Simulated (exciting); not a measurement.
# X-ray absorption near the Rb L₃ edge of RbCl, electron and core hole interacting

RbCl (space group Pm3̄m, No. 221), with a = 3.740 Å. The absorbing Rb atom has eight Cl at 3.24 Å and six Rb at 3.74 Å as nearest neighbours. The all-electron program exciting solved the Bethe–Salpeter equation for the Rb L₃ edge on LDA bands, with 25 empty bands on 4 × 4 × 4 k-points and a Lorentzian half width of 0.64 eV. One curve leaves out the interaction between the excited electron and the core hole.

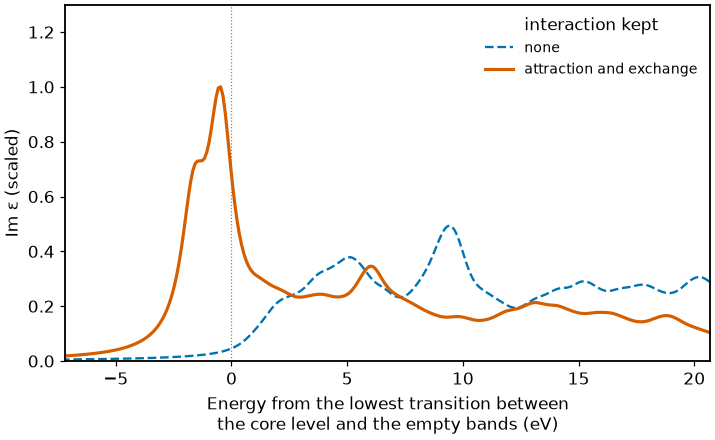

In the range drawn the curve without any interaction is highest at 9.4 eV, the one with the full interaction at −0.5 eV. Of the absorption drawn, the part below 3 eV rises from 10 to 47 %: the attraction between the electron and the hole moves weight down. The maximum at −0.5 eV lies under the onset: there the electron is bound to the core hole. On 64 k-points such energies aren't converged. Leaving out the exchange part of the interaction changes the curve by at most 1 % of its height. Fine structure above the first lines is partly a ripple of the mesh. Absolute edge energies aren't given, since Kohn–Sham levels miss them by far. RbCl normally takes another structure (Fm3̄m).

Unless a measurement is named, the values are calculated.

Wall times in the study that this comes from, which may hold more runs than are used here (exciting, LDA, LAPW, RbCl, 2 atoms, k-mesh 4×4×4), on shared hosts:

| run | empty bands | hardware | runs | wall time |
| --- | --- | --- | --- | --- |
| SCF | – | 2 MPI ranks of Arm Neoverse V2 | 2 | 12 s each |
| core-level BSE | 25 | 2 MPI ranks of Arm Neoverse V2 | 1 | 20 min |
| independent-particle core spectrum, from stored matrix elements | 25 | 2 threads of Arm Neoverse V2 | 1 | 1.5 s |
| core-level BSE without exchange, from stored matrix elements | 25 | 2 threads of Arm Neoverse V2 | 1 | 3.2 min |

Each time is that of one step. Some steps read the files of earlier runs, which need not all be listed here.
